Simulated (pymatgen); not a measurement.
# Powder pattern of FeAgO₂

FeAgO₂ is trigonal, space group R3̄m (No. 166). What is shown is a simulation from the crystal structure: Fe Kα radiation (1.9373 Å), from 5° to 115°, kinematic theory, B factors of 1.2 to 1.8 Å². Lines under 0.5 % of the strongest are left out.

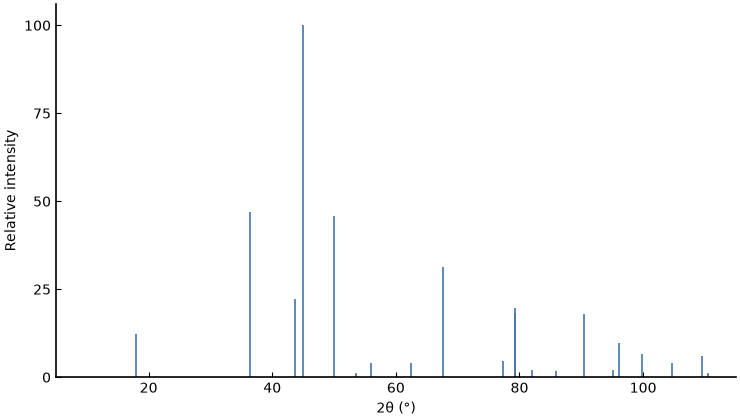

**What d belongs to the highest line, at 2θ = 44.98°?** d = λ / (2 sin θ) = 1.9373 / (2 × sin 22.490°) = 2.532 Å; the planes are (012).

**Where would the line at 50.04° stand with Mo Kα radiation (0.71073 Å)?** The spacing stays at 2.290 Å, so sin θ = 0.71073 / (2 × 2.290) = 0.1552 and 2θ = 17.9°.

**(110) stands at 79.21° and (006) at 36.44°. What are a and c of this trigonal cell?** (110) gives a = d√(4(h² + hk + k²)/3) = 1.520 × 2.000 = 3.04 Å; (006) gives c = 6d = 6 × 3.098 = 18.59 Å.

Cost of the run (pymatgen, X-ray powder pattern, FeAgO2): 1.5 s of wall time on 1 thread of Arm Neoverse V1, shared host.
